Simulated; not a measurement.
# Ge3P2: from a guess to a relaxed structure, part 2 of 4

The task: take a trial cell of Ge3P2 to zero force and stress.

DFT PBE, scalar-relativistic, plane waves, PAW. The steps go on from the part before.

## (3) Rough relaxation on the coarse mesh

Input file input.yaml:

```yaml
crystal:
  lattice:
    - [7.51896828, 0.0, 0.0]
    - [-3.75948414, 6.51161754, 0.0]
    - [0.0, 0.0, 4.65901152]
  atoms:
    - { symbol: Ge, position: [0.38636896, 0.08080297, 0.25] }
    - { symbol: Ge, position: [0.61363104, 0.91919703, 0.75] }
    - { symbol: Ge, position: [0.91919703, 0.30556599, 0.25] }
    - { symbol: Ge, position: [0.08080297, 0.69443401, 0.75] }
    - { symbol: Ge, position: [0.69443401, 0.61363104, 0.25] }
    - { symbol: Ge, position: [0.30556599, 0.38636896, 0.75] }
    - { symbol: P, position: [0.33333333, 0.66666667, 0.25] }
    - { symbol: P, position: [0.66666667, 0.33333333, 0.75] }
    - { symbol: P, position: [0.0, 0.0, 0.0] }
    - { symbol: P, position: [0.0, 0.0, 0.5] }
basis:
  ecutwfc: 420
kpoints:
  mp_grid: { grid: [3, 3, 4] }
hamiltonian:
  xc: pbe
scf:
  occupations: { method: gaussian, width: 0.1 }
  lower_state_search: "off"
output:
  forces: true
  stress: true
  eigenvalues: true
relax:
  adjacent_minimum: "off"
  f_tol: 0.04
  max_steps: 70
  cell: { stress_tol: 0.4 }
```

On the command line:

```console
$ dft run input.yaml --threads 1 --pin off --max-ram 2560MiB --backend cpu --events-out ev --progress --plain --runs-dir out
```

Log:

```text
Warning: RAYON_NUM_THREADS=1 ignored (pool sized by the plan → 1); use --threads N
Engine: dft, x86_64-unknown-linux-gnu
Pseudopotentials: kind: paw
Pseudopotential: Ge, paw, valence charge 14, recommended cutoff 420 eV (normal), Ge.paw
Pseudopotential: P, paw, valence charge 5, recommended cutoff 420 eV (normal), P.paw
Functional definition: PBE
  parameter kappa = 0.804
  parameter beta = 0.06672455060314922
  exchange = pbe_x(kappa = kappa, mu = beta*pi^2/3)
  correlation = pbe_c(beta = beta)
Crystal: 10 atoms, lattice volume = 228.108 Å³
Basis set: ecut = 420 eV, 4443 PW (Γ), exchange–correlation on 108×108×64 points (8 copies of the dense FFT grid, shifted against one another)
Bands: 63, of which v1, the nominal top of the filled ones, is band 52 counted from 1 (51 counted from 0)
Symmetry: 12 space group operations
Space group: P63/m (ITA 176), of the structure as read, at distance tolerance 6.1e-5 Å
k-points: 9 of 36
Non-local potential: Ge, projectors of the file, l = 0: 2, l = 1: 2, l = 2: 3, l = 3: 1
Non-local potential: P, projectors of the file, l = 0: 2, l = 1: 2, l = 2: 2
PAW form: soft (Blöchl's): semilocal exchange-correlation on the pseudo side does not see the compensation charge
PAW one-centre angular grid: Ge, 590 points (default); XC on 64 Gauss nodes
PAW one-centre angular grid: P, 110 points (default); XC on 64 Gauss nodes
Initial density: superposition of atomic densities (neutral atoms: chi_scale 0, normalization atom), corrected by the library's trained network
Initial wavefunctions: pseudopotential atomic-orbital guess
Functional: x = pbe(κ = 0.804, μ = 0.2195149727645171), c = pbe(β = 0.06672455060314922)
SCF iter   1: F=—  HF=-28787.236044 eV  |F-HF|=—  |Δ(HF+E_count)|=         —  Δρ=2.32e-3  dr2=1.74e-2  ethr=1.77e-3  ⟨swp⟩=6.9  Hψ=2168  notcnv=0
preconditioner: auto → Kerker (q_TF=auto, 2.394 Å⁻¹)  [metal: Δε(μ)=0.027 eV  Ē_g=7.148 eV  σ=0.100 eV  W_gap=0.15  n_scr=56 (ndim 8)  ℏωp=16.3 eV  f_vac=0.000  D(μ)=7.08/eV (n_scr^D=56)]
SCF iter   2: F=—  HF=-28787.231605 eV  |F-HF|=—  |Δ(HF+E_count)|=   4.44e-3  Δρ=1.40e-3  dr2=4.27e-3  ethr=1.67e-5  ⟨swp⟩=3.4  Hψ=1258  notcnv=0
SCF iter   3: F=—  HF=-28787.231432 eV  |F-HF|=—  |Δ(HF+E_count)|=   1.72e-4  Δρ=5.25e-4  dr2=5.87e-4  ethr=4.11e-6  ⟨swp⟩=2.0  Hψ=992  notcnv=0
SCF iter   4: F=—  HF=-28787.231055 eV  |F-HF|=—  |Δ(HF+E_count)|=   3.77e-4  Δρ=1.94e-4  dr2=1.08e-4  ethr=5.64e-7  ⟨swp⟩=2.0  Hψ=1021  notcnv=0
SCF iter   5: F=—  HF=-28787.231054 eV  |F-HF|=—  |Δ(HF+E_count)|=   1.16e-6  Δρ=5.94e-5  dr2=1.42e-5  ethr=1.04e-7  ⟨swp⟩=2.0  Hψ=1004  notcnv=0
SCF iter   6: F=—  HF=-28787.231123 eV  |F-HF|=—  |Δ(HF+E_count)|=   6.85e-5  Δρ=2.24e-5  dr2=1.40e-6  ethr=1.37e-8  ⟨swp⟩=2.0  Hψ=639  notcnv=0
SCF iter   7: F=-28787.231123 eV  HF=-28787.231123 eV  |F-HF|=1.54e-8  |Δ(HF+E_count)|=   1.23e-7  Δρ=4.22e-6  dr2=4.98e-8  ethr=9.62e-11  ⟨swp⟩=8.9  Hψ=2849  notcnv=0
SCF 1 converged in 7 iterations: F = -28787.231123 eV  dr2 = 4.98e-8
relax step   1: F+E_penalty+E_count = -28787.23112270 eV  Δ(F+E_penalty+E_count) = +0.000e0 eV  max|allowed force component| = 2.194e-1 eV/Å  Δτ_max = 0.0000 Å  P = -7.526 GPa  Ω = 228.108 Å³  (7 SCF iters, dr2 threshold 1.00e-7 eV, accepted)
Crystal: 10 atoms, lattice volume = 201.959 Å³
Basis set: ecut = 420 eV, 3921 PW (Γ), exchange–correlation on 108×108×64 points (8 copies of the dense FFT grid, shifted against one another)
Initial density: handed on by an earlier stage of this run
Initial wavefunctions: those handed on with the density
iter 1 solved again at ethr=2.34e-5 eV; its pass at ethr=3.10e-3 eV (dr2=2.43e-2 eV) is discarded
SCF iter   1: F=—  HF=-28788.324875 eV  |F-HF|=—  |Δ(HF+E_count)|=         —  Δρ=3.27e-3  dr2=2.41e-2  ethr=2.34e-5  ⟨swp⟩=2.1  Hψ=2926  notcnv=0
preconditioner: auto → Resta (q_TF=auto, 2.443 Å⁻¹)  ε∞=3.0  [insulator: Δε(μ)=0.214 eV  Ē_g=18.737 eV  σ=0.100 eV  W_gap=0.62  n_scr=44 (ndim 8)  ℏωp=26.6 eV  f_vac=0.000  D(μ)=4.52/eV (n_scr^D=26)  ε∞_Penn≈3.0]
SCF iter   2: F=—  HF=-28788.322528 eV  |F-HF|=—  |Δ(HF+E_count)|=   2.35e-3  Δρ=1.79e-3  dr2=5.71e-3  ethr=2.32e-5  ⟨swp⟩=1.3  Hψ=575  notcnv=0
SCF iter   3: F=—  HF=-28788.322323 eV  |F-HF|=—  |Δ(HF+E_count)|=   2.04e-4  Δρ=2.91e-4  dr2=2.70e-4  ethr=5.49e-6  ⟨swp⟩=2.0  Hψ=719  notcnv=0
SCF iter   4: F=—  HF=-28788.322425 eV  |F-HF|=—  |Δ(HF+E_count)|=   1.01e-4  Δρ=7.32e-5  dr2=1.36e-5  ethr=2.60e-7  ⟨swp⟩=2.0  Hψ=678  notcnv=0
iter 5 did not close the SCF: its close was put off for the readings that it lacked (scf_convergence_deferred on its scf_iter line)
SCF iter   5: F=-28788.322432 eV  HF=-28788.322432 eV  |F-HF|=1.49e-7  |Δ(HF+E_count)|=   6.72e-6  Δρ=1.18e-5  dr2=3.76e-7  ethr=1.30e-8  ⟨swp⟩=2.0  Hψ=776  notcnv=0
SCF iter   6: F=-28788.322432 eV  HF=-28788.322432 eV  |F-HF|=4.00e-8  |Δ(HF+E_count)|=   2.41e-7  Δρ=4.13e-6  dr2=2.68e-8  ethr=3.61e-10  ⟨swp⟩=5.4  Hψ=2313  notcnv=0
SCF 2 converged in 6 iterations: F = -28788.322432 eV  dr2 = 2.68e-8
relax step   2: F+E_penalty+E_count = -28788.32243172 eV  Δ(F+E_penalty+E_count) = -1.091e0 eV  max|allowed force component| = 1.889e-1 eV/Å  Δτ_max = 0.0485 Å  P = -3.311 GPa  Ω = 201.959 Å³  energy of the carried Pulay correction = +3.810e-3 eV  (6 SCF iters, dr2 threshold 1.00e-6 eV, accepted)
Crystal: 10 atoms, lattice volume = 182.579 Å³
Basis set: ecut = 420 eV, 3567 PW (Γ), exchange–correlation on 108×108×64 points (8 copies of the dense FFT grid, shifted against one another)
iter 1 solved again at ethr=8.78e-5 eV; its pass at ethr=3.10e-3 eV (dr2=9.13e-2 eV) is discarded
SCF iter   1: F=—  HF=-28788.635241 eV  |F-HF|=—  |Δ(HF+E_count)|=         —  Δρ=4.92e-3  dr2=9.31e-2  ethr=8.78e-5  ⟨swp⟩=2.0  Hψ=2857  notcnv=0
preconditioner: auto → Kerker (q_TF=auto, 2.484 Å⁻¹)  [metal: Δε(μ)=0.017 eV  Ē_g=18.998 eV  σ=0.100 eV  W_gap=0.09  n_scr=44 (ndim 8)  ℏωp=28.0 eV  f_vac=0.000  D(μ)=4.51/eV (n_scr^D=26)]
SCF iter   2: F=—  HF=-28788.626153 eV  |F-HF|=—  |Δ(HF+E_count)|=   9.09e-3  Δρ=2.90e-3  dr2=2.51e-2  ethr=8.78e-5  ⟨swp⟩=1.3  Hψ=573  notcnv=0
SCF iter   3: F=—  HF=-28788.622689 eV  |F-HF|=—  |Δ(HF+E_count)|=   3.46e-3  Δρ=7.07e-4  dr2=1.60e-3  ethr=2.41e-5  ⟨swp⟩=1.9  Hψ=629  notcnv=0
SCF iter   4: F=—  HF=-28788.622556 eV  |F-HF|=—  |Δ(HF+E_count)|=   1.33e-4  Δρ=2.08e-4  dr2=1.02e-4  ethr=1.53e-6  ⟨swp⟩=2.0  Hψ=720  notcnv=0
SCF iter   5: F=—  HF=-28788.622661 eV  |F-HF|=—  |Δ(HF+E_count)|=   1.05e-4  Δρ=8.40e-5  dr2=1.27e-5  ethr=9.83e-8  ⟨swp⟩=2.0  Hψ=1040  notcnv=0
SCF iter   6: F=—  HF=-28788.622650 eV  |F-HF|=—  |Δ(HF+E_count)|=   1.14e-5  Δρ=2.88e-5  dr2=1.44e-6  ethr=1.23e-8  ⟨swp⟩=2.0  Hψ=1039  notcnv=0
SCF iter   7: F=-28788.622650 eV  HF=-28788.622650 eV  |F-HF|=3.25e-8  |Δ(HF+E_count)|=   3.88e-7  Δρ=6.00e-6  dr2=6.37e-8  ethr=9.62e-10  ⟨swp⟩=8.0  Hψ=2285  notcnv=0
SCF 3 converged in 7 iterations: F = -28788.622650 eV  dr2 = 6.37e-8
relax step   3: F+E_penalty+E_count = -28788.62265021 eV  Δ(F+E_penalty+E_count) = -3.002e-1 eV  max|allowed force component| = 9.338e-2 eV/Å  Δτ_max = 0.0763 Å  P = +2.802 GPa  Ω = 182.579 Å³  energy of the carried Pulay correction = +6.948e-3 eV  (7 SCF iters, dr2 threshold 1.00e-6 eV, accepted)
[... from here on, the SCF cycles and remarks between the steps are left out ...]
relax step   4: F+E_penalty+E_count = -28788.76302101 eV  Δ(F+E_penalty+E_count) = -1.404e-1 eV  max|allowed force component| = 1.410e-1 eV/Å  Δτ_max = 0.0477 Å  P = +0.799 GPa  Ω = 186.158 Å³  energy of the carried Pulay correction = +6.346e-3 eV  (6 SCF iters, dr2 threshold 1.00e-6 eV, accepted)
relax step   5: F+E_penalty+E_count = -28789.01484956 eV  Δ(F+E_penalty+E_count) = -2.518e-1 eV  max|allowed force component| = 3.910e-1 eV/Å  Δτ_max = 0.0471 Å  P = +0.152 GPa  Ω = 187.392 Å³  energy of the carried Pulay correction = +6.141e-3 eV  (7 SCF iters, dr2 threshold 1.00e-6 eV, accepted)
relax step   6: F+E_penalty+E_count = -28789.22750881 eV  Δ(F+E_penalty+E_count) = -2.127e-1 eV  max|allowed force component| = 1.820e-1 eV/Å  Δτ_max = 0.0768 Å  P = +0.808 GPa  Ω = 188.742 Å³  energy of the carried Pulay correction = +5.919e-3 eV  (6 SCF iters, dr2 threshold 1.00e-6 eV, accepted)
relax step   7: F+E_penalty+E_count = -28789.28485002 eV  Δ(F+E_penalty+E_count) = -5.734e-2 eV  max|allowed force component| = 1.894e-1 eV/Å  Δτ_max = 0.0543 Å  P = +0.894 GPa  Ω = 191.252 Å³  energy of the carried Pulay correction = +5.508e-3 eV  (6 SCF iters, dr2 threshold 1.00e-6 eV, accepted)
relax step   8: F+E_penalty+E_count = -28789.31931193 eV  Δ(F+E_penalty+E_count) = -3.446e-2 eV  max|allowed force component| = 7.253e-2 eV/Å  Δτ_max = 0.0425 Å  P = +0.074 GPa  Ω = 194.292 Å³  energy of the carried Pulay correction = +5.017e-3 eV  (6 SCF iters, dr2 threshold 1.00e-6 eV, accepted)
relax step   9: F+E_penalty+E_count = -28789.32185028 eV  Δ(F+E_penalty+E_count) = -2.538e-3 eV  max|allowed force component| = 3.011e-2 eV/Å  Δτ_max = 0.0186 Å  P = +0.083 GPa  Ω = 193.757 Å³  energy of the carried Pulay correction = +5.103e-3 eV  (6 SCF iters, dr2 threshold 3.29e-7 eV, accepted)
relax step  10: F+E_penalty+E_count = -28789.33809434 eV  Δ(F+E_penalty+E_count) = -1.624e-2 eV  max|allowed force component| = 3.031e-2 eV/Å  Δτ_max = 0.0000 Å  P = +0.268 GPa  Ω = 193.757 Å³  stress off target by 6.96e-1 GPa  SCF on the basis re-selected at this cell (its energy is not comparable with the rows above)  (6 SCF iters)
relax step  11: F+E_penalty+E_count = -28789.34260833 eV  Δ(F+E_penalty+E_count) = -4.514e-3 eV  max|allowed force component| = 6.275e-3 eV/Å  Δτ_max = 0.0074 Å  P = -0.016 GPa  Ω = 194.939 Å³  energy of the carried Pulay correction = -2.081e-4 eV  (6 SCF iters, dr2 threshold 1.00e-6 eV, accepted)
iter 1 solved again at ethr=2.11e-7 eV; its pass at ethr=3.10e-3 eV (dr2=2.20e-4 eV) is discarded
SCF iter   1: F=—  HF=-28789.340790 eV  |F-HF|=—  |Δ(HF+E_count)|=         —  Δρ=3.54e-4  dr2=5.06e-6  ethr=2.11e-7  ⟨swp⟩=4.0  Hψ=3540  notcnv=0
preconditioner: auto → Resta (q_TF=auto, 2.457 Å⁻¹)  ε∞=3.1  [insulator: Δε(μ)=0.206 eV  Ē_g=18.864 eV  σ=0.100 eV  W_gap=0.55  n_scr=46 (ndim 8)  ℏωp=27.1 eV  f_vac=0.000  D(μ)=5.30/eV (n_scr^D=26)  ε∞_Penn≈3.1]
SCF iter   2: F=—  HF=-28789.342356 eV  |F-HF|=—  |Δ(HF+E_count)|=   1.57e-3  Δρ=1.78e-4  dr2=1.29e-6  ethr=4.87e-9  ⟨swp⟩=2.7  Hψ=966  notcnv=0
SCF iter   3: F=—  HF=-28789.342843 eV  |F-HF|=—  |Δ(HF+E_count)|=   4.88e-4  Δρ=6.52e-6  dr2=1.94e-8  ethr=1.24e-9  ⟨swp⟩=2.3  Hψ=1041  notcnv=0
iter 4 did not close the SCF: its close was put off for the readings that it lacked (scf_convergence_deferred on its scf_iter line)
SCF iter   4: F=-28789.342844 eV  HF=-28789.342844 eV  |F-HF|=5.20e-10  |Δ(HF+E_count)|=   3.78e-7  Δρ=4.71e-7  dr2=3.91e-10  ethr=1.87e-11  ⟨swp⟩=2.0  Hψ=1039  notcnv=0
iter 5 did not close the SCF: its close was put off for the readings that it lacked (scf_convergence_deferred on its scf_iter line)
SCF iter   5: F=-28789.342844 eV  HF=-28789.342844 eV  |F-HF|=6.55e-11  |Δ(HF+E_count)|=  6.00e-10  Δρ=1.91e-7  dr2=8.45e-11  ethr=1.00e-12  ⟨swp⟩=3.0  Hψ=1045  notcnv=0
SCF iter   6: F=-28789.342844 eV  HF=-28789.342844 eV  |F-HF|=3.64e-12  |Δ(HF+E_count)|=  6.91e-11  Δρ=4.30e-8  dr2=4.99e-12  ethr=1.00e-12  ⟨swp⟩=4.6  Hψ=1653  notcnv=0
SCF 12 converged in 6 iterations: F = -28789.342844 eV  dr2 = 4.99e-12
relax step  12: F+E_penalty+E_count = -28789.34284365 eV  Δ(F+E_penalty+E_count) = -2.353e-4 eV  max|allowed force component| = 6.274e-3 eV/Å  Δτ_max = 0.0000 Å  P = -0.015 GPa  Ω = 194.939 Å³  stress off target by 8.52e-2 GPa  SCF on the basis re-selected at this cell (its energy is not comparable with the rows above)  (6 SCF iters)
basis re-selected at this cell: Δ(F+E_penalty+E_count) = -2.353e-4 eV, ΔP = +0.001 GPa vs the last step (what re-selecting the basis moved, of the pressure what is left beyond the Pulay correction that the steps carried, after the strain that the cell walked since its last selection, with what the two solves' SCF thresholds leave and, on support functions, any second-order correction that the steps lacked; it is no measure of the basis error at this ecutwfc). This SCF's stress stands 8.52e-2 GPa from its target on what of the cell is left free (relax.cell.stress_tol is 4.00e-1 GPa) and its largest allowed force component is 6.27e-3 eV/Å (relax.f_tol is 4.00e-2 eV/Å): within both
SCF converged after 6 iterations
Free energy (F): -28789.342844 eV
Harris-Foulkes:  -28789.342844 eV  (|F-HF|=3.64e-12)
Internal energy: -28789.316333 eV  (E = F + TS)
E sigma→0 (E₀):  -28789.329588 eV
Entropy (-TS):   -0.026510 eV (-2.651 meV/atom)
Fermi energy:    9.302461 eV
--- Per-component energies (eV) ---
  E_band       = -774.494513
  E_kinetic    = 934.206473
  E_local      = -14418.954787  (includes V_loc(G=0)·N_el)
  E_nonlocal   = 2622.311137
  E_hartree    = 6286.277274
  E_xc         = -696.230965
  E_vxc        = -625.677203  (∫ρ·V_xc dr)
  E_paw        = -14370.010763  (= ΣΔE_a)
  E_vpaw       = -1858.936459  (= ΣTr[D̂ρ^β])
  E_aug_tail   = 0.001831  (compensation charges beyond the density's cutoff)
  E_ewald      = -9146.916533
  E_smearing   = -0.026510  (= −TS)
  E_closure    = -0.000000  (closes the sum)
  Σ components = -28789.342844   (vs F -28789.342844, Δ=0.00e0)
--- Forces (eV/Å), atoms counted from 1 ---
  atom   1  Ge     0.00550129    -0.00301886     0.00000000
  atom   2  Ge    -0.00550129     0.00301886     0.00000000
  atom   3  Ge    -0.00013624     0.00627369     0.00000000
  atom   4  Ge     0.00013624    -0.00627369     0.00000000
  atom   5  Ge    -0.00536506    -0.00325483     0.00000000
  atom   6  Ge     0.00536506     0.00325483     0.00000000
  atom   7  P      0.00000000    -0.00000000     0.00000000
  atom   8  P     -0.00000000     0.00000000     0.00000000
  atom   9  P      0.00000000     0.00000000     0.00000000
  atom  10  P     -0.00000000     0.00000000    -0.00000000
  max |Σ_I F_I| component: 1.76e-17 eV/Å
--- Stress (GPa, compression-positive) ---
       -0.065436      -0.000000       0.000000
        0.000000      -0.065436       0.000000
        0.000000       0.000000       0.085243
  P = ⅓ Tr σ = -0.0152 GPa (-0.152 kbar)
--- Band table (eV; the first three rows and the last of 9) ---
  k-point 0: bands = ["-15.5737", "-15.5701", "-15.5665", "-15.5616", "-15.5616", "-15.5602", "-15.5602", "-15.5582", "-15.5582", "-15.5572", "-15.5549", "-15.5549", "-15.5413", "-15.5413", "-15.5407", "-15.5364", "-15.5364", "-15.5353", "-15.5344", "-15.5330", "-15.5330", "-15.5257", "-15.5219", "-15.5219", "-15.5158", "-15.5137", "-15.5137", "-15.5115", "-15.5075", "-15.5075", "-4.6075", "-1.8978", "-1.4022", "0.1241", "0.5589", "0.5589", "0.7236", "0.7794", "0.7794", "3.3727", "3.9503", "5.0483", "5.3234", "5.3234", "6.2515", "6.2515", "6.4499", "6.4499", "7.2466", "8.6044", "8.6044", "8.6307", "8.6307", "9.8479", "10.7519", "10.7519", "11.1275", "12.5446", "13.0281", "13.0281", "13.1924", "13.9745", "13.9745"]
  k-point 1: bands = ["-15.5707", "-15.5688", "-15.5670", "-15.5630", "-15.5630", "-15.5607", "-15.5607", "-15.5576", "-15.5576", "-15.5572", "-15.5535", "-15.5535", "-15.5405", "-15.5405", "-15.5401", "-15.5384", "-15.5376", "-15.5376", "-15.5336", "-15.5314", "-15.5314", "-15.5287", "-15.5232", "-15.5232", "-15.5149", "-15.5127", "-15.5127", "-15.5117", "-15.5083", "-15.5083", "-4.3142", "-2.1619", "-1.6800", "-0.6556", "0.7167", "0.7167", "0.8912", "0.8912", "1.7136", "2.7344", "4.0374", "4.6016", "4.6016", "4.6714", "4.6714", "6.8268", "8.0466", "8.3228", "8.3228", "8.6046", "8.6046", "9.8937", "10.0748", "10.0748", "10.6476", "10.7687", "10.8247", "10.8247", "12.7000", "12.7000", "12.8301", "13.1162", "13.7872"]
  k-point 2: bands = ["-15.5682", "-15.5682", "-15.5630", "-15.5630", "-15.5630", "-15.5630", "-15.5619", "-15.5619", "-15.5544", "-15.5544", "-15.5544", "-15.5544", "-15.5394", "-15.5394", "-15.5394", "-15.5394", "-15.5393", "-15.5393", "-15.5331", "-15.5331", "-15.5270", "-15.5270", "-15.5270", "-15.5270", "-15.5130", "-15.5130", "-15.5104", "-15.5104", "-15.5104", "-15.5104", "-3.4537", "-3.4537", "-1.1447", "-1.1447", "0.9652", "0.9652", "0.9652", "0.9652", "1.9180", "1.9180", "4.0023", "4.0023", "4.0023", "4.0023", "6.6044", "6.6044", "8.9741", "8.9741", "8.9741", "8.9741", "9.1723", "9.1723", "10.2528", "10.2528", "11.4881", "11.4881", "11.4881", "11.4881", "11.9151", "11.9151", "12.9168", "12.9168", "12.9168"]
  k-point 8: bands = ["-15.5683", "-15.5683", "-15.5649", "-15.5649", "-15.5635", "-15.5635", "-15.5583", "-15.5583", "-15.5582", "-15.5582", "-15.5540", "-15.5540", "-15.5415", "-15.5415", "-15.5403", "-15.5403", "-15.5380", "-15.5380", "-15.5327", "-15.5327", "-15.5290", "-15.5290", "-15.5289", "-15.5289", "-15.5095", "-15.5095", "-15.5087", "-15.5087", "-15.5080", "-15.5080", "-2.7918", "-2.7918", "-2.1398", "-2.1398", "-0.6226", "-0.6226", "2.4040", "2.4040", "2.4414", "2.4414", "4.6635", "4.6635", "6.5030", "6.5030", "6.9149", "6.9149", "7.3762", "7.3762", "8.0496", "8.0496", "8.4721", "8.4721", "8.7585", "8.7585", "9.2936", "9.2936", "10.4238", "10.4238", "11.2875", "11.2875", "13.3114", "13.3114", "13.7513"]
--- Relaxed structure (10 steps of the walk, 10 accepted, 2 SCFs on fresh bases) ---
  F+E_penalty+E_count = -28789.34284365 eV   max|allowed force component| = 6.274e-3 eV/Å   (the final SCF, on the basis selected at the relaxed cell)
  cell:  # Å, volume = 194.9391 Å³
    - [6.465013713043525, 3.0550574412988933e-19, 0.0]
    - [-3.2325068565217623, 5.598866111310452, 0.0]
    - [0.0, 0.0, 5.385540834455214]
  atoms:
    - { symbol: Ge, position: [0.38638783337876553, 0.07305736808693175, 0.25] }
    - { symbol: Ge, position: [0.6136121666212344, 0.9269426319130679, 0.7500000000000001] }
    - { symbol: Ge, position: [0.9269426319130682, 0.3133304652918338, 0.25] }
    - { symbol: Ge, position: [0.07305736808693164, 0.6866695347081662, 0.7500000000000001] }
    - { symbol: Ge, position: [0.6866695347081662, 0.6136121666212344, 0.25] }
    - { symbol: Ge, position: [0.31333046529183384, 0.38638783337876553, 0.7500000000000001] }
    - { symbol: P, position: [0.33333333333333326, 0.6666666666666665, 0.25] }
    - { symbol: P, position: [0.6666666666666666, 0.33333333333333326, 0.7500000000000001] }
    - { symbol: P, position: [-2.9161030207290254e-19, -3.063650444773509e-19, 2.574996554615121e-35] }
    - { symbol: P, position: [-2.9161030207290196e-19, -3.06365044477351e-19, 0.5] }
```

Run time: 47 s. Hardware: 1 thread of Intel Xeon 6985P-C at 2.30GHz (Granite Rapids), shared host; peak memory 0.57 GiB.

The steps of the relaxation:

| step | energy from step 1 (eV/cell) | largest force component (eV/Å) | pressure (GPa) | volume (Å³) |
| --- | --- | --- | --- | --- |
| 1 | 0.0000 | 0.2194 | -7.53 | 228.11 |
| 2 | -1.0913 | 0.1889 | -3.31 | 201.96 |
| 3 | -1.3915 | 0.0934 | 2.80 | 182.58 |
| 4 | -1.5319 | 0.1410 | 0.80 | 186.16 |
| 5 | -1.7837 | 0.3910 | 0.15 | 187.39 |
| 6 | -1.9964 | 0.1820 | 0.81 | 188.74 |
| 7 | -2.0537 | 0.1894 | 0.89 | 191.25 |
| 8 | -2.0882 | 0.0725 | 0.07 | 194.29 |
| 9 | -2.0907 | 0.0301 | 0.08 | 193.76 |
| 10 | -2.1070 | 0.0303 | 0.27 | 193.76 |
| 11 | -2.1115 | 0.0063 | -0.02 | 194.94 |
| 12 | -2.1117 | 0.0063 | -0.02 | 194.94 |

Step 1 is the start. Steps 10, 12 each repeat the geometry before them on a plane-wave basis chosen anew, so the energy can jump there without any move.

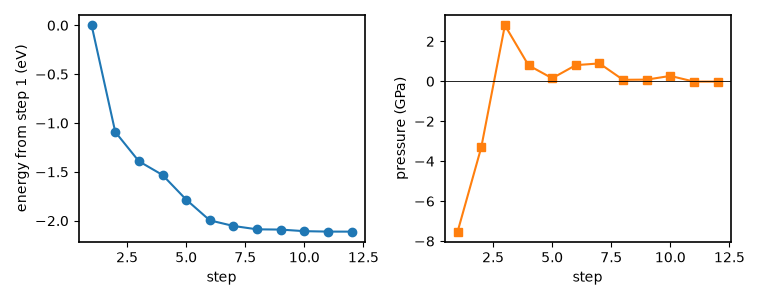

Energy and pressure along the relaxation.

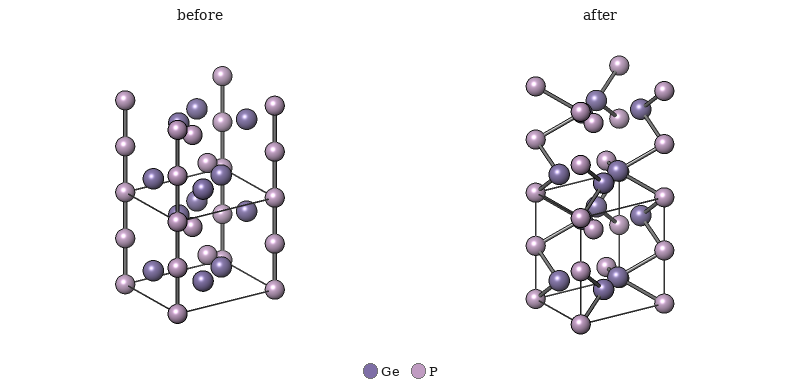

The structure before (left) and after (right) the relaxation, drawn at the same scale.

|  | before | after | change |
| --- | --- | --- | --- |
| a (Å) | 7.519 | 6.465 | -14.0 % |
| b (Å) | 7.519 | 6.465 | -14.0 % |
| c (Å) | 4.659 | 5.386 | +15.6 % |
| volume (Å³/atom) | 22.81 | 19.49 | -14.5 % |
| shortest distance (Å) | 2.330 | 2.474 | +6.2 % |
| space group (0.01 Å) | P6_3/m | P6_3/m | same |

The run keeps the 12 symmetry operations of the start, so it could not have lowered the symmetry.

[end of part 2 of 4]
